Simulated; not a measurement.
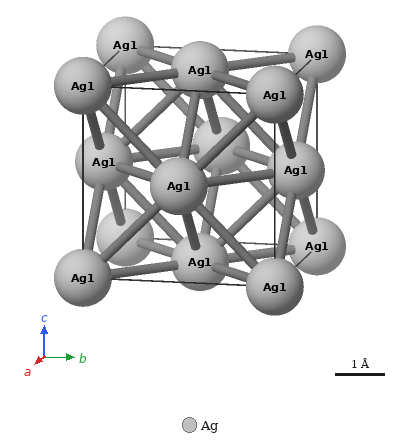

**Figure 1.** The input geometry (ball-and-stick view of the cell 4 times as large as that of the calculation, set on its symmetry axes, seen at an oblique angle; atoms are numbered from 1 in the order of the input).

## Ag: geometry relaxation

The run: geometry relaxation of Ag (Fm-3m, 1 atom in the cell). Method and program: DFT PBE, scalar-relativistic, plane waves, PAW, no spin polarisation.

The structure derives from an entry of the Crystallography Open Database. It belongs to a series of runs on one base structure; here: relaxed at 15 GPa. Figures and captions count atoms from 1; the log counts them from 0 in places.

**Input**
```yaml
crystal:
  lattice:
    - [0.0, 2.025337884, 2.025337884]
    - [2.025337884, 0.0, 2.025337884]
    - [2.025337884, 2.025337884, 0.0]
  atoms:
    - { symbol: Ag, position: [0.0, 0.0, 0.0] }
basis:
  ecutwfc: 420
kpoints:
  mp_grid: { grid: [20, 20, 20] }
hamiltonian:
  xc: pbe
scf:
  occupations: { method: fermi_dirac, width: 0.15 }
output:
  forces: true
  stress: true
  eigenvalues: true
relax:
  adjacent_minimum: "off"
  f_tol: 0.001
  max_steps: 60
  cell: { stress_tol: 0.02, p_target: 15.0 }
```

Run as:
```bash
dft run input.yaml --threads 1 --pin off --max-ram 3072MiB --backend cpu --events-out ev --progress --plain --runs-dir out
```

**Output**
```
Engine: dft, x86_64-unknown-linux-gnu
Pseudopotentials: kind: paw
Pseudopotential: Ag, paw, valence charge 19, recommended cutoff 420 eV (normal), Ag.paw
Functional definition: PBE
  parameter kappa = 0.804
  parameter beta = 0.06672455060314922
  exchange = pbe_x(kappa = kappa, mu = beta*pi^2/3)
  correlation = pbe_c(beta = beta)
Crystal: 1 atoms, lattice volume = 16.616 Å³
Basis set: ecut = 420 eV, 331 PW (Γ), exchange–correlation on 40×40×40 points (8 copies of the dense FFT grid, shifted against one another)
Bands: 14, of which v1, the nominal top of the filled ones, is band 10 counted from 1 (9 counted from 0)
Symmetry: 48 space group operations
Space group: Fm-3m (ITA 225), of the structure as read, at distance tolerance 2.6e-5 Å
k-points: 256 of 8000
Non-local potential: Ag, projectors of the file, l = 0: 3, l = 1: 2, l = 2: 2, l = 3: 1
PAW form: soft (Blöchl's): semilocal exchange-correlation on the pseudo side does not see the compensation charge
PAW one-centre angular grid: Ag, 590 points (default); XC on 64 Gauss nodes
Initial density: superposition of atomic densities (neutral atoms: chi_scale 0, normalization atom), corrected by the library's trained network
Initial wavefunctions: pseudopotential atomic-orbital guess
Functional: x = pbe(κ = 0.804, μ = 0.2195149727645171), c = pbe(β = 0.06672455060314922)
SCF iter   1: F=—  HF=-7590.535898 eV  |F-HF|=—  |Δ(HF+E_count)|=         —  Δρ=8.63e-4  dr2=1.57e-5  ethr=1.77e-3  ⟨swp⟩=4.3  Hψ=17399  notcnv=0
preconditioner: auto → none  [metal: Δε(μ)=0.102 eV  Ē_g=16.516 eV  σ=0.150 eV  W_gap=0.17  n_scr=8 (ndim 8)  ℏωp=30.2 eV  f_vac=0.000  D(μ)=0.23/eV (n_scr^D=0)  sad-step TF]
SCF iter   2: F=—  HF=-7590.536090 eV  |F-HF|=—  |Δ(HF+E_count)|=   1.92e-4  Δρ=4.83e-4  dr2=5.07e-6  ethr=8.27e-8  ⟨swp⟩=2.1  Hψ=8153  notcnv=0
SCF iter   3: F=—  HF=-7590.536134 eV  |F-HF|=—  |Δ(HF+E_count)|=   4.38e-5  Δρ=1.66e-4  dr2=4.08e-6  ethr=2.67e-8  ⟨swp⟩=2.7  Hψ=5865  notcnv=0
SCF iter   4: F=—  HF=-7590.536133 eV  |F-HF|=—  |Δ(HF+E_count)|=   1.12e-6  Δρ=4.54e-5  dr2=2.48e-7  ethr=2.15e-8  ⟨swp⟩=2.3  Hψ=5078  notcnv=0
iter 5 did not close the SCF: its close was put off for the readings that it lacked (scf_convergence_deferred on its scf_iter line)
SCF iter   5: F=-7590.536133 eV  HF=-7590.536133 eV  |F-HF|=3.04e-9  |Δ(HF+E_count)|=   1.26e-8  Δρ=1.11e-5  dr2=1.25e-8  ethr=1.31e-9  ⟨swp⟩=2.0  Hψ=4980  notcnv=0
SCF iter   6: F=-7590.536133 eV  HF=-7590.536133 eV  |F-HF|=2.08e-9  |Δ(HF+E_count)|=   3.67e-9  Δρ=4.31e-6  dr2=2.91e-9  ethr=6.58e-11  ⟨swp⟩=1.8  Hψ=10070  notcnv=0
SCF 1 converged in 6 iterations: F = -7590.536133 eV  dr2 = 2.91e-9
  greatest PAW one-centre occupation: 1.000 electrons in one spin orbital (limit 2), on the Ag atom at site 0 (counted from 0), in its partial waves of l = 0
relax step   1: F+E_penalty+E_count = -7590.53613267 eV  Δ(F+E_penalty+E_count) = +0.000e0 eV  max|allowed force component| = 0.000e0 eV/Å  Δτ_max = 0.0000 Å  P = +8.011 GPa  Ω = 16.616 Å³  (6 SCF iters, dr2 threshold 1.00e-7 eV, accepted)
Crystal: 1 atoms, lattice volume = 14.948 Å³
Basis set: ecut = 420 eV, 283 PW (Γ), exchange–correlation on 40×40×40 points (8 copies of the dense FFT grid, shifted against one another)
Initial density: handed on by an earlier stage of this run
Initial wavefunctions: those handed on with the density
iter 1 solved again at ethr=7.95e-5 eV; its pass at ethr=3.10e-3 eV (dr2=1.51e-2 eV) is discarded
SCF iter   1: F=—  HF=-7590.369971 eV  |F-HF|=—  |Δ(HF+E_count)|=         —  Δρ=9.84e-3  dr2=1.51e-2  ethr=7.95e-5  ⟨swp⟩=1.0  Hψ=23743  notcnv=0
preconditioner: auto → none  [metal: Δε(μ)=0.079 eV  Ē_g=17.576 eV  σ=0.150 eV  W_gap=0.13  n_scr=8 (ndim 8)  ℏωp=31.9 eV  f_vac=0.000  D(μ)=0.23/eV (n_scr^D=0)]
SCF iter   2: F=—  HF=-7590.366257 eV  |F-HF|=—  |Δ(HF+E_count)|=   3.71e-3  Δρ=5.33e-3  dr2=2.01e-3  ethr=7.95e-5  ⟨swp⟩=2.0  Hψ=4978  notcnv=0
SCF iter   3: F=—  HF=-7590.365594 eV  |F-HF|=—  |Δ(HF+E_count)|=   6.63e-4  Δρ=1.68e-3  dr2=1.91e-4  ethr=1.06e-5  ⟨swp⟩=2.5  Hψ=5698  notcnv=0
SCF iter   4: F=—  HF=-7590.365549 eV  |F-HF|=—  |Δ(HF+E_count)|=   4.40e-5  Δρ=1.41e-4  dr2=9.48e-7  ethr=1.01e-6  ⟨swp⟩=1.8  Hψ=4244  notcnv=0
SCF iter   5: F=—  HF=-7590.365553 eV  |F-HF|=—  |Δ(HF+E_count)|=   3.28e-6  Δρ=1.35e-5  dr2=1.30e-8  ethr=5.26e-10  ⟨swp⟩=5.0  Hψ=16933  notcnv=0
SCF iter   6: F=-7590.365553 eV  HF=-7590.365553 eV  |F-HF|=1.36e-11  |Δ(HF+E_count)|=   2.74e-9  Δρ=8.30e-7  dr2=3.55e-11  ethr=6.82e-11  ⟨swp⟩=1.3  Hψ=10985  notcnv=0
SCF 2 converged in 6 iterations: F = -7590.365553 eV  dr2 = 3.55e-11
relax step   2: F+E_penalty+E_count = -7590.36555276 eV  Δ(F+E_penalty+E_count) = +1.706e-1 eV  max|allowed force component| = 0.000e0 eV/Å  Δτ_max = 0.0000 Å  P = +26.882 GPa  Ω = 14.948 Å³  energy of the carried Pulay correction = +7.776e-4 eV  (6 SCF iters, dr2 threshold 1.00e-7 eV, rejected (line search))
Crystal: 1 atoms, lattice volume = 15.956 Å³
iter 1 solved again at ethr=3.30e-5 eV; its pass at ethr=3.10e-3 eV (dr2=6.27e-3 eV) is discarded
SCF iter   1: F=—  HF=-7590.493281 eV  |F-HF|=—  |Δ(HF+E_count)|=         —  Δρ=6.03e-3  dr2=6.36e-3  ethr=3.30e-5  ⟨swp⟩=1.0  Hψ=23779  notcnv=0
preconditioner: auto → none  [metal: Δε(μ)=0.048 eV  Ē_g=16.988 eV  σ=0.150 eV  W_gap=0.08  n_scr=8 (ndim 8)  ℏωp=30.8 eV  f_vac=0.000  D(μ)=0.23/eV (n_scr^D=0)]
SCF iter   2: F=—  HF=-7590.491793 eV  |F-HF|=—  |Δ(HF+E_count)|=   1.49e-3  Δρ=3.51e-3  dr2=9.59e-4  ethr=3.30e-5  ⟨swp⟩=2.1  Hψ=5045  notcnv=0
SCF iter   3: F=—  HF=-7590.491509 eV  |F-HF|=—  |Δ(HF+E_count)|=   2.84e-4  Δρ=1.08e-3  dr2=9.25e-5  ethr=5.05e-6  ⟨swp⟩=2.6  Hψ=5743  notcnv=0
SCF iter   4: F=—  HF=-7590.491489 eV  |F-HF|=—  |Δ(HF+E_count)|=   2.04e-5  Δρ=1.05e-4  dr2=5.90e-7  ethr=4.87e-7  ⟨swp⟩=1.7  Hψ=4719  notcnv=0
SCF iter   5: F=—  HF=-7590.491474 eV  |F-HF|=—  |Δ(HF+E_count)|=   1.53e-5  Δρ=6.25e-6  dr2=1.66e-9  ethr=3.11e-9  ⟨swp⟩=2.6  Hψ=5975  notcnv=0
SCF iter   6: F=—  HF=-7590.491474 eV  |F-HF|=—  |Δ(HF+E_count)|=   2.51e-9  Δρ=2.46e-7  dr2=3.14e-12  ethr=8.72e-12  ⟨swp⟩=2.3  Hψ=5714  notcnv=0
SCF iter   7: F=-7590.491474 eV  HF=-7590.491474 eV  |F-HF|=9.09e-13  |Δ(HF+E_count)|=  9.09e-13  Δρ=2.86e-8  dr2=2.87e-14  ethr=1.00e-12  ⟨swp⟩=4.1  Hψ=11635  notcnv=0
SCF 3 converged in 7 iterations: F = -7590.491474 eV  dr2 = 2.87e-14
relax step   3: F+E_penalty+E_count = -7590.49147364 eV  Δ(F+E_penalty+E_count) = +4.466e-2 eV  max|allowed force component| = 0.000e0 eV/Å  Δτ_max = 0.0000 Å  P = +14.087 GPa  Ω = 15.956 Å³  energy of the carried Pulay correction = +2.979e-4 eV  (7 SCF iters, accepted)
Crystal: 1 atoms, lattice volume = 15.862 Å³
iter 1 solved again at ethr=2.37e-7 eV; its pass at ethr=3.10e-3 eV (dr2=4.50e-5 eV) is discarded
SCF iter   1: F=—  HF=-7590.482922 eV  |F-HF|=—  |Δ(HF+E_count)|=         —  Δρ=5.59e-4  dr2=5.39e-5  ethr=2.37e-7  ⟨swp⟩=2.1  Hψ=22155  notcnv=0
preconditioner: auto → none  [metal: Δε(μ)=0.069 eV  Ē_g=17.002 eV  σ=0.150 eV  W_gap=0.11  n_scr=8 (ndim 8)  ℏωp=30.9 eV  f_vac=0.000  D(μ)=0.23/eV (n_scr^D=0)]
SCF iter   2: F=—  HF=-7590.482910 eV  |F-HF|=—  |Δ(HF+E_count)|=   1.18e-5  Δρ=3.20e-4  dr2=8.04e-6  ethr=2.37e-7  ⟨swp⟩=2.1  Hψ=5143  notcnv=0
SCF iter   3: F=—  HF=-7590.482908 eV  |F-HF|=—  |Δ(HF+E_count)|=   2.55e-6  Δρ=9.58e-5  dr2=7.05e-7  ethr=4.23e-8  ⟨swp⟩=2.5  Hψ=5668  notcnv=0
SCF iter   4: F=-7590.482907 eV  HF=-7590.482907 eV  |F-HF|=1.71e-9  |Δ(HF+E_count)|=   1.31e-7  Δρ=8.76e-6  dr2=3.95e-9  ethr=5.26e-10  ⟨swp⟩=4.3  Hψ=12427  notcnv=0
SCF 4 converged in 4 iterations: F = -7590.482907 eV  dr2 = 3.95e-9
relax step   4: F+E_penalty+E_count = -7590.48290746 eV  Δ(F+E_penalty+E_count) = +8.566e-3 eV  max|allowed force component| = 0.000e0 eV/Å  Δτ_max = 0.0000 Å  P = +15.090 GPa  Ω = 15.862 Å³  energy of the carried Pulay correction = +3.416e-4 eV  (4 SCF iters, dr2 threshold 1.00e-7 eV, accepted)
Crystal: 1 atoms, lattice volume = 15.870 Å³
iter 1 solved again at ethr=1.82e-9 eV; its pass at ethr=3.10e-3 eV (dr2=3.46e-7 eV) is discarded
SCF iter   1: F=—  HF=-7590.483692 eV  |F-HF|=—  |Δ(HF+E_count)|=         —  Δρ=5.04e-5  dr2=4.24e-7  ethr=1.82e-9  ⟨swp⟩=2.1  Hψ=22152  notcnv=0
preconditioner: auto → none  [metal: Δε(μ)=0.070 eV  Ē_g=17.002 eV  σ=0.150 eV  W_gap=0.12  n_scr=8 (ndim 8)  ℏωp=30.9 eV  f_vac=0.000  D(μ)=0.23/eV (n_scr^D=0)]
SCF iter   2: F=—  HF=-7590.483693 eV  |F-HF|=—  |Δ(HF+E_count)|=   7.72e-7  Δρ=2.68e-5  dr2=6.20e-8  ethr=1.82e-9  ⟨swp⟩=2.1  Hψ=5174  notcnv=0
SCF iter   3: F=-7590.483693 eV  HF=-7590.483693 eV  |F-HF|=1.58e-9  |Δ(HF+E_count)|=   2.13e-8  Δρ=6.83e-6  dr2=3.45e-9  ethr=1.06e-10  ⟨swp⟩=4.0  Hψ=10448  notcnv=0
SCF 5 converged in 3 iterations: F = -7590.483693 eV  dr2 = 3.45e-9
relax step   5: F+E_penalty+E_count = -7590.48369290 eV  Δ(F+E_penalty+E_count) = -7.854e-4 eV  max|allowed force component| = 0.000e0 eV/Å  Δτ_max = 0.0000 Å  P = +14.999 GPa  Ω = 15.870 Å³  energy of the carried Pulay correction = +3.377e-4 eV  (3 SCF iters, dr2 threshold 2.01e-8 eV, accepted)
Initial wavefunctions: pseudopotential atomic-orbital guess (no wavefunctions were taken with the density)
iter 1 solved again at ethr=8.00e-8 eV; its pass at ethr=3.10e-3 eV (dr2=1.52e-5 eV) is discarded
SCF iter   1: F=—  HF=-7590.483316 eV  |F-HF|=—  |Δ(HF+E_count)|=         —  Δρ=1.42e-4  dr2=5.53e-7  ethr=8.00e-8  ⟨swp⟩=2.5  Hψ=26169  notcnv=0
SCF iter   2: F=—  HF=-7590.483313 eV  |F-HF|=—  |Δ(HF+E_count)|=   3.52e-6  Δρ=6.51e-5  dr2=1.65e-7  ethr=2.91e-9  ⟨swp⟩=2.3  Hψ=5996  notcnv=0
SCF iter   3: F=—  HF=-7590.483313 eV  |F-HF|=—  |Δ(HF+E_count)|=   8.65e-8  Δρ=2.88e-5  dr2=2.52e-8  ethr=8.67e-10  ⟨swp⟩=2.3  Hψ=4890  notcnv=0
SCF iter   4: F=—  HF=-7590.483313 eV  |F-HF|=—  |Δ(HF+E_count)|=   2.41e-8  Δρ=3.43e-6  dr2=4.18e-10  ethr=1.33e-10  ⟨swp⟩=2.6  Hψ=5834  notcnv=0
SCF iter   5: F=-7590.483313 eV  HF=-7590.483313 eV  |F-HF|=0.00e0  |Δ(HF+E_count)|=  7.82e-10  Δρ=5.72e-8  dr2=3.57e-13  ethr=1.00e-12  ⟨swp⟩=3.2  Hψ=14680  notcnv=0
SCF 6 converged in 5 iterations: F = -7590.483313 eV  dr2 = 3.57e-13
relax step   6: F+E_penalty+E_count = -7590.48331278 eV  Δ(F+E_penalty+E_count) = +3.801e-4 eV  max|allowed force component| = 0.000e0 eV/Å  Δτ_max = 0.0000 Å  P = +15.014 GPa  Ω = 15.870 Å³  stress off target by 1.43e-2 GPa  SCF on the basis re-selected at this cell (its energy is not comparable with the rows above)  (5 SCF iters)
```

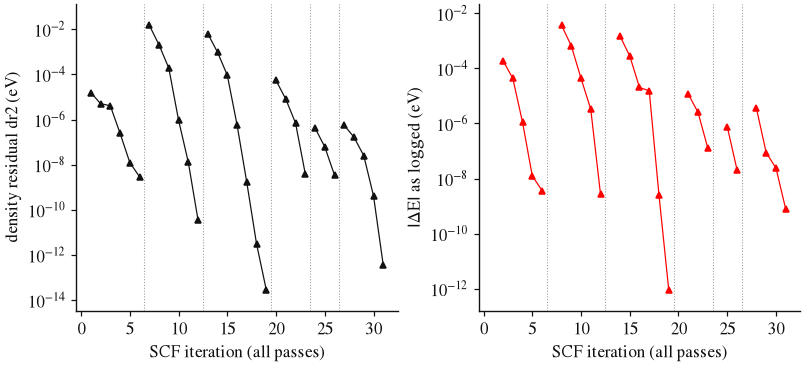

**Figure 2.** Convergence of the self-consistent field: density residual dr2 and size of the energy change against the SCF iteration. The dotted lines part the SCF passes of the relaxation: geometry steps, rejected trials and re-solves on a re-selected basis. The 6 passes take 3 to 7 iterations each, 31 in all.

```
basis re-selected at this cell: Δ(F+E_penalty+E_count) = +3.801e-4 eV, ΔP = +0.015 GPa vs the last step (what re-selecting the basis moved, of the pressure what is left beyond the Pulay correction that the steps carried, after the strain that the cell walked since its last selection, with what the two solves' SCF thresholds leave and, on support functions, any second-order correction that the steps lacked; it is no measure of the basis error at this ecutwfc). This SCF's stress stands 1.43e-2 GPa from its target on what of the cell is left free (relax.cell.stress_tol is 2.00e-2 GPa) and its largest allowed force component is 0.00e0 eV/Å (relax.f_tol is 1.00e-3 eV/Å): within both
SCF converged after 5 iterations
Free energy (F): -7590.483313 eV
Harris-Foulkes:  -7590.483313 eV  (|F-HF|=0.00e0)
Internal energy: -7590.465985 eV  (E = F + TS)
E sigma→0 (E₀):  -7590.474649 eV
Entropy (-TS):   -0.017328 eV (-17.328 meV/atom)
Fermi energy:    19.103898 eV
--- Per-component energies (eV) ---
  E_band       = -205.963437
  E_kinetic    = 528.731796
  E_local      = -2080.978575  (includes V_loc(G=0)·N_el)
  E_nonlocal   = 79.614159
  E_hartree    = 956.872602
  E_xc         = -185.727101
  E_vxc        = -236.096439  (∫ρ·V_xc dr)
  E_paw        = -3901.712312  (= ΣΔE_a)
  E_vpaw       = -410.979854  (= ΣTr[D̂ρ^β])
  E_aug_tail   = 0.000301  (compensation charges beyond the density's cutoff)
  E_ewald      = -2987.266855
  E_smearing   = -0.017328  (= −TS)
  E_closure    = 0.000000  (closes the sum)
  Σ components = -7590.483313   (vs F -7590.483313, Δ=0.00e0)
--- Forces (eV/Å), atoms counted from 1 ---
  atom   1  Ag    -0.00000000    -0.00000000    -0.00000000
  max |Σ_I F_I| component: 4.52e-32 eV/Å
--- Stress (GPa, compression-positive) ---
       15.014293       0.000000       0.000000
        0.000000      15.014293       0.000000
        0.000000       0.000000      15.014293
  P = ⅓ Tr σ = 15.0143 GPa (150.143 kbar)
--- Band table (eV; the first three rows and the last of 256) ---
  k-point 0: bands = ["-73.1024", "-36.4668", "-36.4668", "-36.4668", "10.7359", "13.9975", "13.9975", "13.9975", "15.1766", "15.1766", "35.0618", "39.0519", "39.0519", "39.0519"]
  k-point 1: bands = ["-73.1018", "-36.4721", "-36.4676", "-36.4676", "10.8194", "13.9758", "14.0223", "14.0223", "15.1664", "15.1664", "35.1045", "38.3833", "39.1099", "39.1099"]
  k-point 2: bands = ["-73.1001", "-36.4877", "-36.4699", "-36.4699", "11.0624", "13.9217", "14.0889", "14.0889", "15.1440", "15.1440", "35.1112", "37.0377", "39.2648", "39.2648"]
  k-point 255: bands = ["-73.0698", "-36.6116", "-36.6116", "-36.5510", "12.9669", "13.6696", "13.6696", "15.1708", "16.3204", "25.3127", "25.3127", "26.5685", "27.6685", "42.2662"]
--- Relaxed structure (5 steps of the walk, 4 accepted, 1 SCFs on fresh bases) ---
  F+E_penalty+E_count = -7590.48331278 eV   max|allowed force component| = 0.000e0 eV/Å   (the final SCF, on the basis selected at the relaxed cell)
  cell:  # Å, volume = 15.8703 Å³
    - [1.6719189482938653e-34, 1.9945791072952381, 1.9945791072952381]
    - [1.9945791072952381, 3.0253771445317565e-35, 1.9945791072952381]
    - [1.9945791072952381, 1.9945791072952381, 1.592303760279872e-35]
  atoms:
    - { symbol: Ag, position: [0.0, 0.0, 0.0] }
```

**Trajectory as extended XYZ (Å, eV, eV/Å), 6 frames, from step=1 to step=6**
```
1
Lattice="0.0000 2.0253 2.0253 2.0253 0.0000 2.0253 2.0253 2.0253 0.0000" Properties=species:S:1:pos:R:3:forces:R:3 step=1 energy=-7590.53613 pressure_GPa=8.01
Ag    0.0000    0.0000    0.0000    0.0000   0.0000   0.0000
1
Lattice="0.0000 1.9552 1.9552 1.9552 0.0000 1.9552 1.9552 1.9552 0.0000" Properties=species:S:1:pos:R:3:forces:R:3 step=2 energy=-7590.36555 pressure_GPa=26.88 accepted=F
Ag    0.0000    0.0000    0.0000    0.0000   0.0000   0.0000
1
Lattice="0.0000 1.9982 1.9982 1.9982 0.0000 1.9982 1.9982 1.9982 0.0000" Properties=species:S:1:pos:R:3:forces:R:3 step=3 energy=-7590.49147 pressure_GPa=14.09
Ag    0.0000    0.0000    0.0000    0.0000   0.0000   0.0000
1
Lattice="0.0000 1.9942 1.9942 1.9942 0.0000 1.9942 1.9942 1.9942 0.0000" Properties=species:S:1:pos:R:3:forces:R:3 step=4 energy=-7590.48291 pressure_GPa=15.09
Ag    0.0000    0.0000    0.0000    0.0000   0.0000   0.0000
1
Lattice="0.0000 1.9946 1.9946 1.9946 0.0000 1.9946 1.9946 1.9946 0.0000" Properties=species:S:1:pos:R:3:forces:R:3 step=5 energy=-7590.48369 pressure_GPa=15.00
Ag    0.0000    0.0000    0.0000    0.0000   0.0000   0.0000
1
Lattice="0.0000 1.9946 1.9946 1.9946 0.0000 1.9946 1.9946 1.9946 0.0000" Properties=species:S:1:pos:R:3:forces:R:3 step=6 energy=-7590.48331 pressure_GPa=15.01
Ag    0.0000    0.0000    0.0000    0.0000   0.0000   0.0000
```

**Key numbers**

```json
{"quantity": "outcome", "value": "converged"}
{"quantity": "space group (tolerance 0.01 Å)", "value": "Fm-3m (225)"}
{"quantity": "electrons treated", "value": "19"}
{"quantity": "free energy", "value": "−7590.4833 eV"}
{"quantity": "Fermi energy", "value": "19.104 eV"}
{"quantity": "gap on the k-point mesh", "value": "none (metallic)"}
{"quantity": "pressure", "value": "15.01 GPa"}
{"quantity": "final volume", "value": "15.87 Å³"}
{"quantity": "largest force (length of the vector) at the end", "value": "under 0.001 eV/Å"}
{"quantity": "final cell", "value": "a = 2.821 Å, b = 2.821 Å, c = 2.821 Å, α = 60.00°, β = 60.00°, γ = 60.00°"}
{"quantity": "hardware", "value": "1 thread of Intel Xeon (Sapphire Rapids), 32 GiB of memory available, shared host"}
{"quantity": "wall time", "value": "12 s"}
{"quantity": "peak memory", "value": "0.41 GiB"}
```

Results for this metal are sensitive to the k-point mesh. The cell was relaxed to the target pressure of the input; what is minimised is then the enthalpy E + pV.
